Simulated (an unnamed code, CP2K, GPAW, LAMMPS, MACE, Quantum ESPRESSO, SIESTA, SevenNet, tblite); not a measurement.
# tblite on amorphous TiO2 (84 atoms): settings against a plane-wave reference

How near does tblite come to plane waves for amorphous TiO2 (84 atoms)?

Program: tblite 0.8.0. Level of theory: the method is named at each step. Results are calculated unless marked as measured.

## Step 1: Starting point

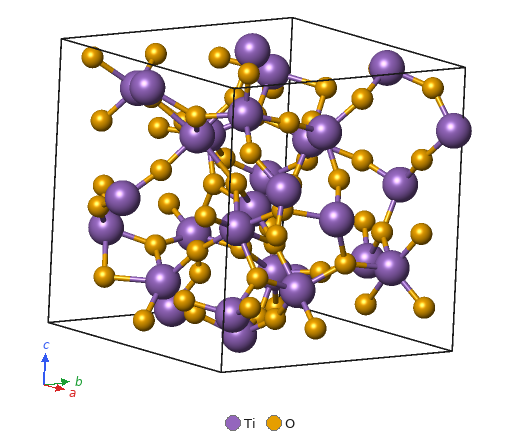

Start, viewed slightly off an axis; titanium purple, oxygen orange. Some periodic images of atoms are drawn too.

The cell holds 84 atoms: 28 Ti and 56 O. Its edges and angles: a = 10.274 Å, b = 10.274 Å, c = 10.274 Å, α = 90.0°, β = 90.0°, γ = 90.0°. 84 atoms (28 Ti, 56 O) placed at random at 3.55 g/cm³, melted at 5000 K for 10 ps at fixed volume with the Morse and Coulomb pair potential with partial charges (Pedone, Malavasi, Menziani, Cormack and Segre, J. Phys. Chem. B 110, 11780 (2006)). Quenched from 5000 K to 300 K at 10 K/ps and fixed volume, held 10 ps at zero pressure.

The yardstick, on the same geometry:

- method: Kohn-Sham DFT, PBE, SSSP efficiency 1.3.0 pseudopotentials, plane waves (Quantum ESPRESSO 7.5); sssp-pbe-1.3.0-efficiency, cutoffs 60/480 Ry, Γ point
- r.m.s. force component: 0.7941 eV/Å
- longest force: 2.716 eV/Å
- pressure: 3.467 GPa
- gap (highest filled to lowest empty level): 2.243 eV
- time: 4.5 min on 4 MPI ranks of Arm Neoverse V1, shared host
- CPU time: 18 min

## Step 2: GFN1-xTB

Method: GFN1-xTB tight binding, diagonalisation.

run.py reads:

```python
import numpy as np
from ase.io import read
from tblite.ase import TBLite

atoms = read("structure.xyz")
atoms.calc = TBLite(method="GFN1-xTB", electronic_temperature=580, accuracy=1.0, max_iterations=250, mixer_damping=0.4, verbosity=1)
energy = atoms.get_potential_energy()
forces = atoms.get_forces()
print(f"energy {energy:.6f} eV")
print("forces (eV/A)")
for i, (a, f) in enumerate(zip(atoms, forces)):
    print(f"{i:4d} {a.symbol:2s} {f[0]:10.5f} {f[1]:10.5f} {f[2]:10.5f}")
stress = -atoms.get_stress(voigt=False) * 160.21766
print("stress (GPa, compression positive)")
for row in stress:
    print(" ".join(f"{x:10.4f}" for x in row))
print("charges (e)")
print(np.array2string(atoms.get_charges(), precision=4, suppress_small=True, max_line_width=110, threshold=100000))
```

structure.xyz reads:

```xyz
84
Lattice="10.27383 0.00000 0.00000 0.00000 10.27383 0.00000 0.00000 0.00000 10.27383" Properties=species:S:1:pos:R:3 pbc="T T T"
Ti 7.48572 6.22758 7.73291
Ti 1.06108 1.58001 3.50214
Ti 4.82182 4.88582 0.03555
Ti 2.20672 7.79835 8.88440
Ti 9.68709 2.85869 6.26550
Ti 0.47989 5.12407 0.19212
Ti 3.43793 7.38092 1.84806
Ti 6.05529 9.52610 2.58705
Ti 1.81888 5.36335 6.73182
Ti 1.65727 2.24853 8.60896
Ti 1.98953 4.80209 3.18643
Ti 4.53990 7.85311 6.83405
Ti 4.37028 2.93400 7.31887
Ti 1.23389 10.01061 0.94088
Ti 7.26812 9.89575 5.53061
Ti 9.93746 10.14623 7.93037
Ti 3.73834 0.21842 5.14298
Ti 1.49484 8.33690 4.87247
Ti 8.26725 1.92347 1.58587
Ti 9.03727 8.34030 2.93780
Ti 7.68575 8.74734 9.91640
Ti 3.90539 2.06761 2.00668
Ti 4.73963 5.33099 4.55624
Ti 7.32113 2.79674 8.61214
Ti 9.25693 5.61814 4.93688
Ti 4.72237 0.34582 9.30737
Ti 7.71318 5.19301 2.13839
Ti 6.66823 3.15705 4.34604
O 2.96831 6.58799 7.52250
O 4.96257 4.10409 8.70019
O 5.70043 9.34538 6.17365
O 4.93781 8.30218 2.07778
O 5.44718 3.95388 5.69293
O 8.16030 6.47446 6.12310
O 7.15202 1.35851 4.99380
O 8.52060 2.20024 7.46353
O 7.65452 4.49891 8.24537
O 2.24093 2.91982 2.97191
O 5.79310 1.76843 8.33958
O 4.02457 1.65563 6.10101
O 5.08544 2.63390 3.29410
O 0.02712 2.17651 4.79562
O 10.12414 8.76666 4.33145
O 1.47584 5.55146 1.64073
O 1.01927 6.76193 5.61136
O 8.62591 9.77411 6.67840
O 9.89966 1.44193 2.16696
O 10.17212 9.00922 1.65224
O 4.53764 0.80876 0.81420
O 7.82671 3.28855 2.73037
O 1.02481 6.31810 9.29792
O 0.63533 1.48179 7.30665
O 7.09490 0.62547 1.99415
O 9.18018 4.95733 1.02594
O 6.34501 5.29041 0.85191
O 0.35229 4.87493 3.99878
[... 24 atom lines left out ...]
O 0.97293 0.68516 9.72315
O 8.25009 7.27521 9.00624
O 3.82063 9.00522 8.49769
O 0.94910 8.81864 7.99283
```

Started as:

```
$ OMP_NUM_THREADS=1 python run.py > output.txt
```

The program printed:

```text
------------------------------------------------------------
  cycle        total energy    energy error   density error
------------------------------------------------------------
      1     -243.9991690148  -2.4430416E+02   1.3478089E+00
      2     -256.9311162729  -1.2931947E+01   2.5972322E+00
      3     -288.3438142707  -3.1412698E+01   9.0089222E-01
      4     -290.6611185771  -2.3173043E+00   6.7168296E-01
      5     -278.6675647830   1.1993554E+01   5.7498164E-01
      6     -297.2431784551  -1.8575614E+01   2.9402935E-01
      7     -301.2334242900  -3.9902458E+00   1.9726825E-01
      8     -301.7900173667  -5.5659308E-01   1.2157462E-01
      9     -302.1474228651  -3.5740550E-01   7.0920481E-02
     10     -302.2627786553  -1.1535579E-01   3.1745933E-02
     11     -302.2909763410  -2.8197686E-02   1.4198790E-02
     12     -302.2945609767  -3.5846357E-03   8.2900015E-03
     13     -302.2981074339  -3.5464572E-03   6.4920372E-03
     14     -302.2990838039  -9.7637001E-04   3.1210576E-03
     15     -302.2992416231  -1.5781920E-04   1.7502238E-03
     16     -302.2994395369  -1.9791379E-04   6.3891149E-04
     17     -302.2994328407   6.6961895E-06   6.9525944E-04
     18     -302.2994697455  -3.6904859E-05   1.8565879E-04
     19     -302.2994700093  -2.6376199E-07   1.7504187E-04
     20     -302.2994720741  -2.0648036E-06   1.0638389E-04
     21     -302.2994720467   2.7366639E-08   8.3232685E-05
     22     -302.2994725360  -4.8923090E-07   2.5555769E-05
     23     -302.2994725556  -1.9638605E-08   1.1236723E-05
------------------------------------------------------------
energy -8225.987643 eV
forces (eV/A)
   0 Ti   -0.39278    0.41505    0.84531
   1 Ti    0.27769    0.04456   -0.68595
   2 Ti   -0.24990   -0.26476    0.25736
   3 Ti   -0.72453    0.55539   -0.36638
   4 Ti   -0.33908    0.54015    0.58494
   5 Ti    0.36602   -0.38908    0.09694
   6 Ti   -0.17372   -0.72403    0.17464
   7 Ti    0.85569    0.92920    0.33217
   8 Ti    1.21854   -0.43821   -0.81873
   9 Ti   -0.14730   -0.07381    0.11297
  10 Ti    0.06565   -0.28691    0.27250
  11 Ti    0.70261   -0.08710    0.32196
  12 Ti   -0.22759    0.17519    0.50343
  13 Ti   -0.32835   -0.28003   -0.29103
  14 Ti   -0.30229    1.06659   -0.35108
  15 Ti    0.37320   -0.12290    0.29630
  16 Ti   -0.09004   -0.42320   -0.20970
  17 Ti    0.61906   -0.45628   -0.98932
  18 Ti   -0.25441   -0.29888    0.82306
  19 Ti    0.09506    0.18477   -0.09163
  20 Ti    0.34781   -0.39385   -0.04307
  21 Ti    0.42564    0.73138   -0.12222
  22 Ti    0.17154    0.02822   -0.42347
  23 Ti   -0.15284    0.13139   -0.46934
[...]
76 O     0.15564    0.07784   -0.70069
  77 O     0.01369   -0.07727    0.27721
  78 O    -0.12523    0.05313    0.19465
  79 O    -0.18252   -0.52691   -0.69714
  80 O     0.44474   -0.08770    0.72106
  81 O    -0.96271    0.13591   -0.30951
  82 O    -0.04186   -0.00348   -0.13976
  83 O    -0.08984    0.13182    0.09748
stress (GPa, compression positive)
  -11.6838    -1.0922     0.4259
   -1.0922   -11.2308     0.4375
    0.4259     0.4375   -10.0367
charges (e)
[ 0.8753  0.9101  0.8778  0.9267  0.8931  0.8824  0.9346  0.9292  0.934   0.8886  0.8914  0.9466  0.935
  0.8609  0.8747  0.918   0.8834  0.8871  0.8805  0.9197  0.8663  0.9109  0.8724  0.8765  0.9283  0.9353
  0.9397  0.9426 -0.4665 -0.4603 -0.4592 -0.4238 -0.4592 -0.4492 -0.4587 -0.4428 -0.4469 -0.4449 -0.457
 -0.4428 -0.4618 -0.4279 -0.4595 -0.4457 -0.4596 -0.4393 -0.4548 -0.4507 -0.4489 -0.4499 -0.4512 -0.4531
 -0.4552 -0.4486 -0.4386 -0.4647 -0.4611 -0.4452 -0.4604 -0.4505 -0.4733 -0.4545 -0.4434 -0.468  -0.4708
 -0.4449 -0.4533 -0.4602 -0.4656 -0.4333 -0.4761 -0.4453 -0.4585 -0.4446 -0.4373 -0.4459 -0.444  -0.4334
 -0.4438 -0.4684 -0.4604 -0.4428 -0.4758 -0.44  ]
```

Banners, paths, timers and routine set-up lines are dropped from the logs unmarked, and long logs keep their key lines alone; longer cuts are marked.

Compared with the plane-wave run:

```
r.m.s. force component                  : 0.4051 eV/Å
r.m.s. difference of force components   : 682.1 meV/Å
longest difference of force vectors     : 2086 meV/Å
force difference over r.m.s. force      : 85.9 %
slope of forces against the reference's : 0.2612
correlation of force components         : 0.512
pressure                                : -10.98 GPa
pressure difference                     : -14.45 GPa
```

Length of the force difference by element (eV/Å):

| element | atoms | mean | most |
| --- | --- | --- | --- |
| O | 56 | 1.2 | 2.1 |
| Ti | 28 | 0.97 | 1.6 |

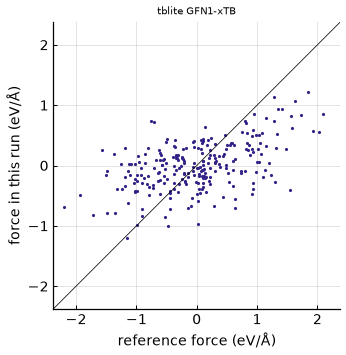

Force components against those of the reference; the line marks equality.

Local excerpt of 9 atoms (numbers count through the whole input) about Ti23, picked at random; x, y, z are measured from there.

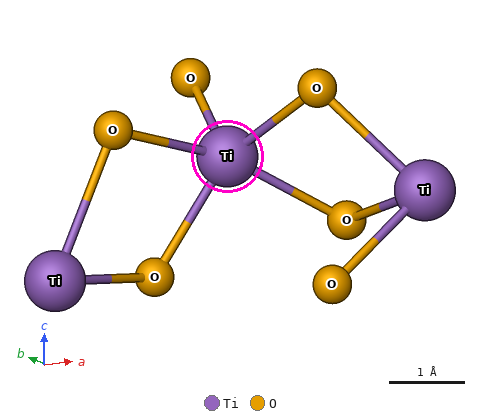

The atoms of the table, within 3.1 Å (arrows a, b, c point along x, y, z); some may hide others; the central atom is ringed.

| atom | x | y | z | distance (Å) | bonds | Mulliken charge (e) | Fx | Fy | Fz (eV/Å) |
| --- | --- | --- | --- | --- | --- | --- | --- | --- | --- |
| Ti23 | 0.00 | 0.00 | 0.00 | 0.00 | 5 | 0.87 | 0.17 | 0.03 | -0.42 |
| O70 | 0.13 | 1.52 | 0.77 | 1.71 | 2 | -0.43 | -0.39 | -0.28 | 0.36 |
| O68 | -0.95 | 0.25 | -1.62 | 1.89 | 3 | -0.46 | -0.48 | 0.54 | 0.02 |
| O71 | 1.64 | -0.24 | -0.96 | 1.91 | 3 | -0.48 | -0.05 | 0.31 | -0.03 |
| O33 | 0.71 | -1.38 | 1.14 | 1.92 | 3 | -0.46 | -0.28 | -0.43 | 0.27 |
| O61 | -1.85 | -0.42 | 0.59 | 1.99 | 3 | -0.47 | -0.62 | 0.34 | 0.16 |
| Ti28 | 1.93 | -2.17 | -0.21 | 2.91 | 6 | 0.94 | -0.23 | -0.28 | -0.08 |
| O41 | 0.35 | -2.70 | -1.26 | 3.00 | 2 | -0.46 | -0.16 | -0.43 | -0.86 |
| Ti11 | -2.75 | -0.53 | -1.37 | 3.12 | 5 | 0.89 | 0.07 | -0.29 | 0.27 |

Atoms are counted from 1 here, from 0 in the log.

Forces lie 86 % from the reference's.

## Step 3: Results

```
force difference from the reference : tblite GFN1-xTB, 86 %
```

Tight binding differs by 86 % (tblite GFN1-xTB); it is another model, with fitted parameters of its own, and the xTB methods hold dispersion. tblite GFN1-xTB, at 86 %: too far off to be of use; its pressure misses by -14.5 GPa. Periodic xTB results under one method name differ between programs and library versions. The reference's pressure holds the uncorrected Pulay stress of its 60 Ry basis, so small pressure differences, and their order, may be the reference's own error. The quench rate of 10 K/ps is many orders above laboratory rates, so the cell is likely richer in defects and strain than a real sample. The network of bonds at the start is that of the classical potential that made the cell, and needn't be the one that DFT or experiment would give. The electronic-structure runs sample only Γ, in a cell whose shortest periodic width is 10 Å.

[Also dropped from logs without a mark: logging warnings of Python, and SIESTA's first energy breakdown and zero terms.]

[Logs are printed without paths, hosts, clocks, repeated set-up lines and the standing remarks that a program may print on its own settings, such as how far it seeks lower states.]

[Hosts, paths, dates, database ids (printed as entryN), source tags and the programs' standing remarks are cut or masked in the printed files.]
